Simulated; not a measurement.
# Te_F (0) in a 80-atom cell of BaLiF3 (Pm-3m), part 2 of 2

How does the lattice of BaLiF3 (Pm-3m) respond to Te_F at charge 0, and which states lie at the filling edge? The model is a cell of 80 host atoms with 1 F taken out and 1 Te put in.

Plane-wave PAW DFT, PBEsol; relaxation and single points of a defect supercell.

So far: The structure; Relaxation, PBEsol.

## 2. Relaxation, PBEsol (continued)

Level of this step: plane-wave PAW DFT, PBEsol; relaxation of all atoms of a defect supercell.

Step by step:

```tsv
step	energy less that of the first step (eV)	largest force component (eV/Å)
1	0.0000	7.2626
2	-2.9476	4.3642
3	-4.7939	2.1467
4	-5.2654	0.1987
5	-5.3022	0.0749
6	-5.3106	0.0274
7	-5.3112	0.0084
```

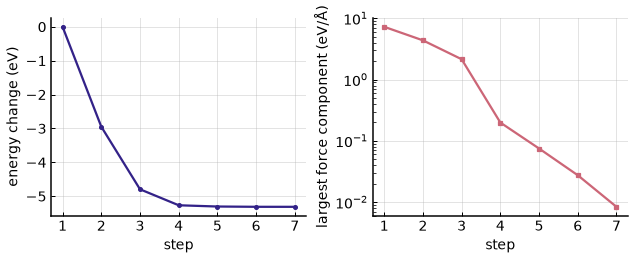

Energy and largest force along the relaxation.

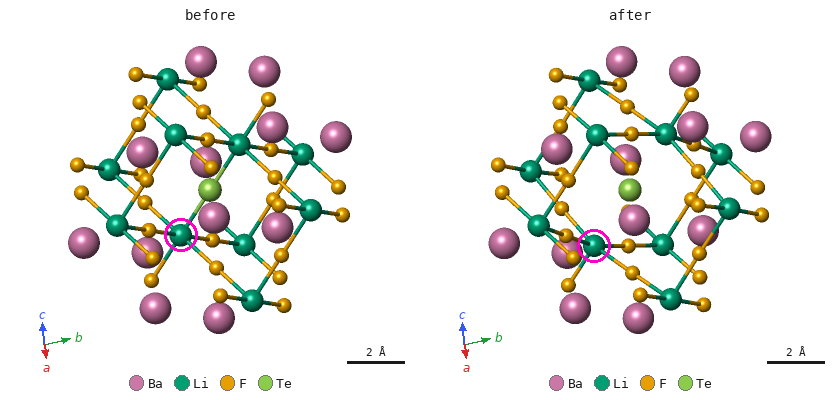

Before and after: the atoms that start within 5 Å of the centre. Li53, which moves most, is ringed if it is among them.

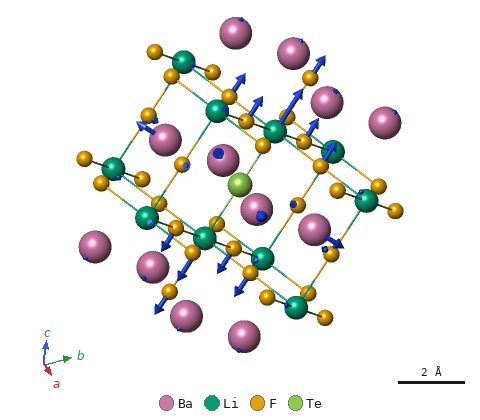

Displacements in the relaxation from the typed sites near the centre, exaggerated, the mean shift taken out; the longest in the cell stands for 0.48 Å.

The atoms that moved most (Å, from the sites as typed, ahead of the random displacement, the mean shift of all atoms taken out):

```tsv
atom	dx	dy	dz	length
Li53	-0.483	-0.018	-0.002	0.484
Li14	0.483	0.017	0.002	0.483
F49	0.277	0.000	-0.001	0.277
F59	-0.276	0.000	0.001	0.276
F77	0.268	0.003	-0.005	0.268
F57	-0.268	-0.003	0.005	0.268
Ba52	0.000	0.189	0.187	0.266
Ba41	0.005	0.187	-0.188	0.265
```

The largest force component ends at 0.0084 eV/Å, within the tolerance of 0.02 eV/Å. The energy fell by 5.31 eV, counted from the randomly displaced start.

Neighbours of Te55 at the end:

```tsv
atom	distance (Å)
Li53	2.462
Li14	2.463
F60	2.971
F40	2.973
F8	2.984
F58	2.984
F57	2.991
F77	2.991
F59	3.001
F49	3.001
```

## 3. Single point

This run also reports how far each state near the gap is spread, and the spin density at the nuclei.

The input, q0_M1.point/input.yaml:

```yaml
crystal:
  checkpoint: "../q0_M1.relax.run"
  host: checkpoint
basis:
  ecutwfc: 420
  xc_grid: 2
hamiltonian:
  xc: pbesol
kpoints:
  mp_grid: { grid: [1, 1, 1], shift: [0.25, 0.25, 0.25] }
magnetization:
  spin_polarized: true
  initial_magnetization: 1
  spin_locking: { lock_magnetization: hard }
scf:
  occupations: { method: fixed }
  max_iter: 60
output:
  forces: true
  eigenvalues: true
  charged_corrections:
    epsilon: 2.69
    static_epsilon: 15.66
    defect_position: [0.5, 0.25, 0.75]
  eigenstates: { localisation: true }
  populations: true
  efg: {}
  band_densities: [{ bands: [v1, v1] }, { bands: [c1, c1] }]
  write_density: true
  write_potential: true
  volumetric_format: npy
checkpoint:
  read: "../q0_M1.relax.run"
  write: "../q0_M1.point.run"
  compress: false
  write_wavefunctions: false
  write_every: 100000
```

Started as:

```sh
dft run input.yaml --threads 4 --pin off --max-ram 6594MiB --backend cpu --events-out ev --progress --plain --runs-dir out
```

Numbers of over 12 decimals in the logs are rounded to 6 here.

Log:

```text
[...]
crystal.checkpoint: the structure is that of <dir>, a `relax` run, at its step 7: its result, under pbesol at a charge of 0 e; 80 atoms read, 0 with a starting moment; crystal.structure_sha256 for this input is
Te, Ba: output.efg is read without spin–orbit coupling, which moves field gradients at and beside such atoms by some per cent and up to a factor of two; PAW files take it under magnetization.noncollinear and magnetization.spin_orbit
[...]
Crystal: 80 atoms, lattice volume = 992.541 Å³
Basis set: ecut = 420 eV, 19579 PW (Γ), exchange–correlation on 150×150×150 points (8 copies of the dense FFT grid, shifted against one another)
Bands: 357, of which v1, the nominal top of the filled ones, is band 277 counted from 1 (276 counted from 0)
Symmetry: 1 space group operations
[...]
k-points: 1
[...]
Starting moments: Σ|m| = 1 μB on 80 of 80 sites; this step starts from the density that it was given
[...]
SCF iter   1: F=—  HF=-141712.401497 eV  |F-HF|=—  |Δ(HF+E_count)|=         —  Δρ=1.55e-6 (↑1.47e-6 ↓1.55e-6)  dr2=9.38e-8  dr2_m=4.65e-10  M=1.000 μB ∫|m|=1.087 μB  β_m=0.30  ethr=5.36e-11  ⟨swp⟩=3.5  Hψ=1725  notcnv=0
[...]
SCF iter   2: F=-141712.401497 eV  HF=-141712.401497 eV  |F-HF|=4.19e-9  |Δ(HF+E_count)|=   2.88e-9  Δρ=9.61e-7 (↑9.39e-7 ↓9.61e-7)  dr2=4.66e-8  dr2_m=1.99e-10  M=1.000 μB ∫|m|=1.087 μB  ethr=1.70e-11  ⟨swp⟩=7.0  Hψ=3734  notcnv=0
SCF 1 converged in 2 iterations: F = -141712.401497 eV  dr2 = 4.66e-8
[...]
SCF converged after 2 iterations
Magnetization: 1.0000 μB (277.0000 up, 276.0000 down)
Absolute magnetization: 1.0913 μB (∫|ρ↑−ρ↓|, with the PAW one-centre terms)
[...]
Per-site moments (μB) at R_I (Å): [(-1.6438638667342605e-5, 1.124162), (9.498328659196416e-5, 1.092721), (6.0559407296359604e-5, 0.804451), [... 77 left out ...]
Free energy (F): -141712.401497 eV
[...]
Internal energy: -141712.401497 eV  (E = F + TS)
E sigma→0 (E₀):  -141712.401497 eV
Fermi energy:    8.622143 (↑ 8.437514, ↓ 8.622143) eV
[...]
--- Forces (eV/Å), atoms counted from 1 ---
  atom   1  Ba    -0.00008603     0.00073146    -0.00218186
  atom   2  Ba     0.00045177    -0.00120097    -0.00104791
  [... 5 atoms left out ...]
  atom   8  F      0.00043193    -0.00022751     0.00287966
  [... 5 atoms left out ...]
  atom  14  Li     0.00500793    -0.00169111     0.00344295
  [... 25 atoms left out ...]
  atom  40  F      0.00149856     0.00197126     0.00147339
  [... 8 atoms left out ...]
  atom  49  F     -0.00283125    -0.00332047     0.00066357
  [... 3 atoms left out ...]
  atom  53  Li    -0.00835893     0.00372424    -0.00396294
  [... 1 atom left out ...]
  atom  55  Te     0.00381585     0.00309761     0.00459458
  [... 1 atom left out ...]
  atom  57  F      0.00158045    -0.00068742     0.00248889
  atom  58  F      0.00104703    -0.00001124    -0.00167920
  [... 1 atom left out ...]
  atom  60  F     -0.00331637    -0.00130259    -0.00174253
  [... 16 atoms left out ...]
  atom  77  F     -0.00224177     0.00026650    -0.00173333
  [... 3 atoms left out ...]
  max |Σ_I F_I| component: 1.26e-4 eV/Å
--- PAW observables at the nuclei: V_zz in 10²¹ V/m², potentials from the cell's mean, atoms counted from 1 ---
  [... 14 lines on atoms farther from the defect left out ...]
  atom   8  F  V_zz =    -0.765201   η = 0.8950   by run symmetry: allowed
            electrostatic potential = -741.200850 V   contact ρ = 3109.305431 e/Å³   contact ρ_s (e/Å³): all electrons +0.158851, valence +0.218164
  [... 10 lines on atoms farther from the defect left out ...]
  atom  14  Li V_zz =    +0.079912   η = 0.0080   by run symmetry: allowed
[...]
atom  40  F  V_zz =    +0.629553   η = 0.8580   by run symmetry: allowed
[...]
atom  49  F  V_zz =    -1.071853   η = 0.6125   by run symmetry: allowed
[...]
atom  53  Li V_zz =    +0.079963   η = 0.0101   by run symmetry: allowed
[...]
atom  55  Te V_zz =   +91.479115   η = 0.0396   by run symmetry: allowed
[...]
atom  57  F  V_zz =    -0.914276   η = 0.7148   by run symmetry: allowed
[...]
atom  58  F  V_zz =    -0.763440   η = 0.9029   by run symmetry: allowed
[...]
atom  60  F  V_zz =    +0.628299   η = 0.8467   by run symmetry: allowed
[...]
atom  77  F  V_zz =    -0.914369   η = 0.7134   by run symmetry: allowed
[...]
--- Band table (eV) ---
[...]
--- Löwdin populations: 80 sites ---
  site symbol       q [e]    m [muB]
     0     Ba      8.1548    -0.0000
     1     Ba      8.1457     0.0005
  [... 5 atoms left out ...]
     7      F      7.7347     0.0246
  [... 5 atoms left out ...]
    13     Li      2.3244     0.0111
  [... 25 atoms left out ...]
    39      F      7.7330     0.0271
  [... 8 atoms left out ...]
    48      F      7.7378     0.0190
  [... 3 atoms left out ...]
    52     Li      2.3244     0.0111
  [... 1 atom left out ...]
    54     Te     16.6192     0.7850
  [... 1 atom left out ...]
    56      F      7.7365     0.0211
    57      F      7.7347     0.0246
  [... 1 atom left out ...]
    59      F      7.7330     0.0273
  [... 16 atoms left out ...]
    76      F      7.7365     0.0211
  [... 3 atoms left out ...]
  spilling = 0.008921 (of n_electrons = 553.000000)
--- Band densities, each state counted as filled ---
  window                                       electrons  max residual (eV)  cut levels
  bands: [v1, v1]                    1.000000 + 1.000000             5.3e-5           0
  bands: [c1, c1]                    1.000000 + 1.000000             3.3e-5           0
```

It took 49 s on 4 threads of Arm Neoverse V2, shared host; peak memory 3.4 GiB.

From eigenstates.tsv, first k-point; energies on the run's zero. The participation number counts the atoms that a state is spread over, of 80; bands count from 0.

```tsv
spin	band	energy (eV)	occupation	participation	largest share on	share
down	270	5.274	1.00	41.3	F49	0.05
down	271	5.347	1.00	15.6	F75	0.12
down	272	5.387	1.00	17.0	F5	0.12
down	273	5.475	1.00	11.4	F45	0.16
down	274	8.534	1.00	2.6	Te55	0.61
down	275	8.622	1.00	2.6	Te55	0.61
down	276	9.091	0.00	3.4	Te55	0.52
down	277	12.112	0.00	40.2	Ba41	0.05
down	278	12.232	0.00	42.3	Ba1	0.05
down	279	13.261	0.00	31.6	Ba71	0.08
down	280	13.361	0.00	32.7	Ba22	0.09
up	271	5.312	1.00	18.4	F75	0.12
up	272	5.354	1.00	17.8	F5	0.13
up	273	5.436	1.00	10.8	F45	0.18
up	274	8.168	1.00	3.7	Te55	0.50
up	275	8.350	1.00	2.6	Te55	0.61
up	276	8.438	1.00	2.6	Te55	0.61
up	277	12.112	0.00	40.2	Ba41	0.05
up	278	12.229	0.00	42.5	Ba1	0.05
up	279	13.260	0.00	31.6	Ba71	0.08
up	280	13.358	0.00	33.1	Ba22	0.08
up	281	13.473	0.00	38.1	Ba31	0.06
```

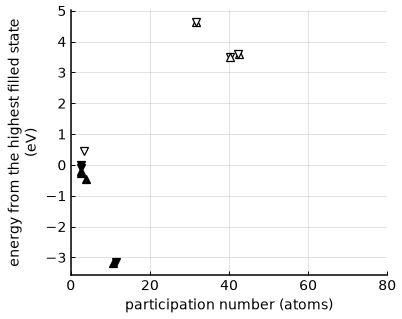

States next to the filling edge at the first k-point: energy against spread. Filled marks are occupied, open marks empty; triangles up and down are the spins.

Under PBEsol at one point at (¼, ¼, ¼), the highest filled state is spin down, spread over 3 of 80 atoms, and the lowest empty one, 0.47 eV above it, is spin down, spread over 3 of 80 atoms.

Löwdin populations of the atoms near the centre, and their excess over far atoms of the same element, which can also hold differences between inequivalent host sites (the log counts sites from 0):

```tsv
atom	distance from the centre (Å)	electrons	excess
Te55	0.00	16.619	-
Li53	2.46	2.324	0.014
Li14	2.46	2.324	0.014
F60	2.97	7.733	-0.014
F40	2.98	7.733	-0.014
F58	2.98	7.735	-0.012
F8	2.98	7.735	-0.012
F57	2.99	7.736	-0.011
```

The largest moments in the atoms' spheres: Te55 0.30, F60 0.03, F40 0.03, F8 0.03, F58 0.03, F77 0.02 μB.

Contact couplings A = (2/3) μ0 ge μB gN μN ρs / (2S h), for each element's most abundant magnetic isotope:

```tsv
atom	isotope	distance from the centre (Å)	contact spin density (e/Å³)	A (MHz)
Te55	125Te	0.00	-1.07	225.7
F60	19F	2.97	0.182	113.3
F40	19F	2.98	0.181	112.8
F8	19F	2.98	0.159	99.0
F58	19F	2.98	0.159	99.0
F77	19F	2.99	0.150	93.5
F57	19F	2.99	0.150	93.5
F49	19F	3.00	0.131	81.5
F59	19F	3.00	0.131	81.5
Li53	7Li	2.46	0.0933	24.0
```

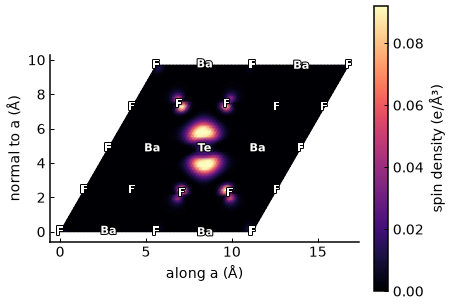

Spin density in the ac plane at fractional y = 0.250, through the centre, with atoms of Ba and F and Te within 0.45 Å of it.

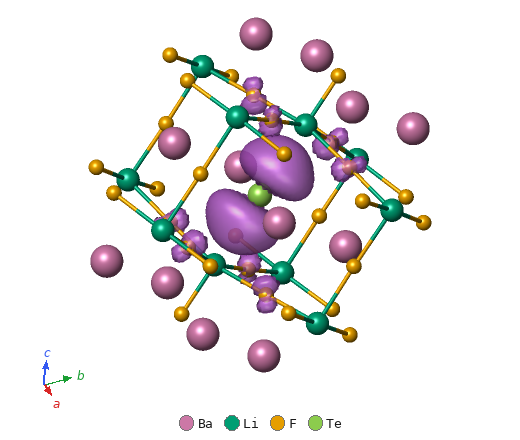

Surface of spin density = 0.024 e/Å³, which holds about 70 % of the integral of its size. Atoms within 5.5 Å of the centre are drawn.

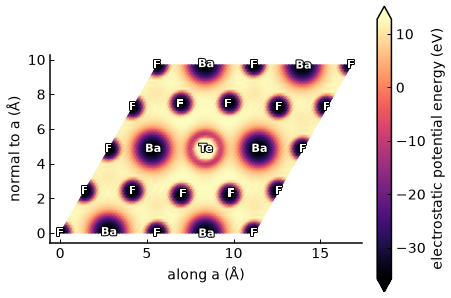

Electrostatic potential energy in the ac plane at fractional y = 0.250, through the centre, with atoms of Ba and F and Te within 0.45 Å of it. With pseudopotentials it is smooth inside the atoms' cores, unlike the true potential.

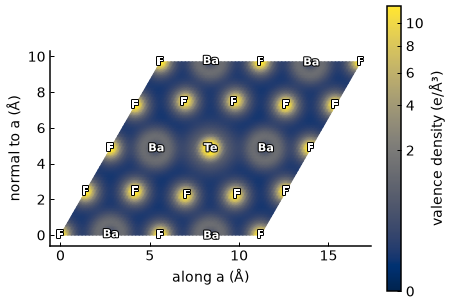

Valence density in the ac plane at fractional y = 0.250, through the centre, with atoms of Ba and F and Te within 0.45 Å of it. It is the smooth field of the valence electrons, not physical close to the nuclei. The colour scale is stretched toward low values.

## 4. A twin run

The first relaxation is repeated from another random start, with a change in its input.

The input, q0_M1.try2/input.yaml:

```yaml
crystal:
  lattice:
    - [0.0, 7.91722089, 7.91722089]
    - [7.91722089, 0.0, 7.91722089]
    - [7.91722089, 7.91722089, 0.0]
  atoms:
    - { symbol: Ba, position: [0.0, 0.0, 0.0] }
    - { symbol: Ba, position: [0.25, 0.25, 0.25] }
[... 5 atom lines left out ...]
    - { symbol: F, position: [0.25, 0.25, 0.0] }
[... 5 atom lines left out ...]
    - { symbol: Li, position: [0.375, 0.375, 0.875] }
[... 25 atom lines left out ...]
    - { symbol: F, position: [0.25, 0.5, 0.75] }
    - { symbol: Ba, position: [0.5, 0.0, 0.0] }
[... 7 atom lines left out ...]
    - { symbol: F, position: [0.5, 0.25, 0.0] }
[... 3 atom lines left out ...]
    - { symbol: Li, position: [0.625, 0.125, 0.625] }
[... 1 atom line left out ...]
    - { symbol: Te, position: [0.5, 0.25, 0.75] }
[... 1 atom line left out ...]
    - { symbol: F, position: [0.5, 0.0, 0.75] }
    - { symbol: F, position: [0.75, 0.25, 0.5] }
[... 1 atom line left out ...]
    - { symbol: F, position: [0.75, 0.0, 0.75] }
[... 10 atom lines left out ...]
    - { symbol: Ba, position: [0.5, 0.5, 0.5] }
[... 5 atom lines left out ...]
    - { symbol: F, position: [0.5, 0.5, 0.75] }
[... 2 atom lines left out ...]
    - { symbol: F, position: [0.75, 0.5, 0.75] }
  host:
    repeats: [2, 2, 2]
    atoms:
      - { symbol: Ba, position: [0.0, 0.0, 0.0] }
      - { symbol: Ba, position: [0.5, 0.5, 0.5] }
      # ... 8 more atoms of the perfect host
basis:
  ecutwfc: 420
  xc_grid: 2
hamiltonian:
  xc: pbesol
kpoints:
  mp_grid: { grid: [1, 1, 1], shift: [0.25, 0.25, 0.25] }
magnetization:
  spin_polarized: true
  initial_magnetization: 1
  spin_locking: { lock_magnetization: hard }
scf:
  occupations: { method: gaussian, width: 0.3 }
  max_iter: 60
output:
  forces: true
  charged_corrections:
    epsilon: 2.69
    static_epsilon: 15.66
    defect_position: [0.5, 0.25, 0.75]
relax:
  f_tol: 0.02
  max_steps: 40
  random_displacement: { amplitude: 0.05, seed: 5798 }
```

Log:

```text
[...]
Crystal: 80 atoms, lattice volume = 992.541 Å³
Basis set: ecut = 420 eV, 19579 PW (Γ), exchange–correlation on 150×150×150 points (8 copies of the dense FFT grid, shifted against one another)
Bands: 357, of which v1, the nominal top of the filled ones, is band 277 counted from 1 (276 counted from 0)
Symmetry: 1 space group operations
k-points: 1
[...]
Starting moments: Σ|m| = 1 μB on 80 of 80 sites
[...]
SCF iter   1: F=—  HF=-141786.969015 eV  |F-HF|=—  |Δ(HF+E_count)|=         —  Δρ=8.41e-2 (↑8.23e-2 ↓8.41e-2)  dr2=3.68e2  dr2_m=5.51e-2  M=1.000 μB ∫|m|=1.022 μB  β_m=0.30  ethr=3.10e-3  ⟨swp⟩=16.5  Hψ=5019  notcnv=0
[...]
spin=Collinear: Kerker preconditioning applied to the charge; magnetization (m = ρ↑ − ρ↓) channel mixes plain (no charge-response kernel on spin).
SCF iter   2: F=—  HF=-141735.347555 eV  |F-HF|=—  |Δ(HF+E_count)|=    5.16e1  Δρ=3.06e-2 (↑2.94e-2 ↓3.06e-2)  dr2=9.49e1  dr2_m=2.39e-2  M=1.000 μB ∫|m|=1.033 μB  β_m=0.39  ethr=3.10e-3  ⟨swp⟩=3.0  Hψ=1398  notcnv=0  defer=145
[...]
SCF iter  12: F=-141707.045510 eV  HF=-141707.045512 eV  |F-HF|=2.29e-6  |Δ(HF+E_count)|=   1.16e-5  Δρ=1.05e-5 (↑1.04e-5 ↓1.05e-5)  dr2=3.90e-6  dr2_m=1.49e-8  M=1.000 μB ∫|m|=1.020 μB  ethr=1.81e-9  ⟨swp⟩=3.0  Hψ=2347  notcnv=0
SCF 1 converged in 12 iterations: F = -141707.045510 eV  dr2 = 3.90e-6
[...]
[... 7 atoms left out ...]
  atom  49  F     -0.00832509    -0.00842891     0.00055628
  [... 2 atoms left out ...]
  atom  52  Ba     0.01380506     0.00883504     0.00596438
  atom  53  Li     0.00357886     0.00839737     0.00221738
  [... 1 atom left out ...]
  atom  55  Te    -0.00016808     0.00103014     0.00081058
  [... 2 atoms left out ...]
  atom  58  F     -0.00469750    -0.00533770     0.00436145
  [... 1 atom left out ...]
  atom  60  F     -0.01161413     0.01094483    -0.00190105
  [... 16 atoms left out ...]
  atom  77  F     -0.00034514     0.00038970    -0.00140964
  [... 3 atoms left out ...]
  max |Σ_I F_I| component: 7.09e-6 eV/Å
--- Band table (eV) ---
[...]
--- Relaxed structure (6 steps of the walk, 6 accepted, 0 SCFs on fresh bases) ---
  F+E_penalty+E_count = -141712.43987439 eV   max|allowed force component| = 1.388e-2 eV/Å
  atoms:
    - { symbol: Ba, position: [6.159332992270328e-5, -0.002913, 0.002888] }
    - { symbol: Ba, position: [0.247032, 0.252274, 0.253423] }
[...]
- { symbol: F, position: [0.233487, 0.266516, 0.015857] }
[...]
- { symbol: Li, position: [0.346088, 0.404842, 0.904827] }
[...]
- { symbol: Ba, position: [0.500245, -0.023723, 0.023071] }
[...]
- { symbol: F, position: [0.482775, 0.267057, 0.017544] }
    [... 2 atoms left out ...]
    - { symbol: Ba, position: [0.774053, 0.249631, 0.749259] }
    - { symbol: Li, position: [0.653736, 0.095421, 0.594660] }
    [... 1 atom left out ...]
    - { symbol: Te, position: [0.499934, 0.250079, 0.749793] }
    [... 2 atoms left out ...]
    - { symbol: F, position: [0.766412, 0.233670, 0.483613] }
    [... 1 atom left out ...]
    - { symbol: F, position: [0.765867, -0.015949, 0.733837] }
    [... 16 atoms left out ...]
    - { symbol: F, position: [0.482994, 0.517570, 0.766409] }
    [... 3 atoms left out ...]
[key lines of the parts left out:]
SCF converged after 7 iterations
Magnetization: 1.0000 μB (277.0000 up, 276.0000 down)
Free energy (F): -141712.439874 eV
Fermi energy:    8.825409 (↑ 10.211371, ↓ 8.819178) eV
```

Run time: 3.9 min. Hardware: 4 threads; peak memory 3.7 GiB.

The run converged with other settings, drawn as a test and not checked for convergence; the results below rest on the first set.

What was changed: wide smearing.

Its energy stands 0.038 eV below that of the sound run, in free energy, which holds the smearing's entropy term.

From the caveats of place-levels on the PBEsol run of this state at one point at (¼, ¼, ¼), each cut to its opening words:

- charge 0 (1 μB): its alignment with the host at atomic sites is doubtful: the mean over the far sites moves by +0.0670 eV from their farther parts to their nearer, more than [...]
- charge 0 (1 μB): its displacements don't fall off away from the defect: farther atoms stand 0.063 Å off the host's places
- charge 0 (1 μB): flagged: stability check not made

## 5. Results

```json
{
 "charge": "0",
 "total moment": "1.00 μB, locked in the input",
 "energy gained in the first finished relaxation of this state as set up": "5.31 eV, from the randomly displaced start",
 "largest displacement from the ideal sites": "0.48 Å",
 "neighbours of Te55": "Li 2.46, Li 2.46, F 2.97, F 2.97, F 2.98, F 2.98, F 2.99, F 2.99, F 3.00, F 3.00 Å",
 "move of Te55 off its site": "0.00 Å",
 "highest filled state at the first k-point": "spin down, spread over 3 of 80 atoms",
 "lowest empty state at the first k-point": "0.47 eV above it, spin down, spread over 3 of 80 atoms",
 "largest contact hyperfine coupling": "226 MHz (125Te, Te55)"
}
```

In words: At charge 0 the cell relaxes by 5.31 eV from its start (a figure that depends in part on that start) in its first finished relaxation; after the last one (PBEsol) atoms stand up to 0.48 Å from the ideal sites; at the first k-point the highest filled state is spread over 3 of 80 atoms and the lowest empty one lies 0.47 eV above it. place-levels (PBEsol) holds charge 0 at 1 μB, and puts (0/−1) at 4.05 eV above the valence top, with a gap of 6.60 eV. The energy fell by 5.311 eV from the randomly displaced start; against the sites as typed, Li53 ends farthest off, by 0.48 Å, once the mean shift is taken out. Limits: one k-point off the zone centre stands for the whole zone; PBEsol makes the gap too small and tends to spread out bound carriers; spin–orbit coupling, which can matter with heavy atoms, is left out.

[Logs are printed without paths, hosts, clocks, repeated set-up lines and the standing remarks that a program may print on its own settings, such as how far it seeks lower states.]

[Hosts, paths, dates, database ids (printed as entryN), source tags and the programs' standing remarks are cut or masked in the printed files.]

[A defect's name tells the site on which it was built; relaxed atoms can leave that site.]

[For some hosts the program warned that the k-mesh of the response run may be too coarse for force constants and the static dielectric constant; such warnings are not shown here.]
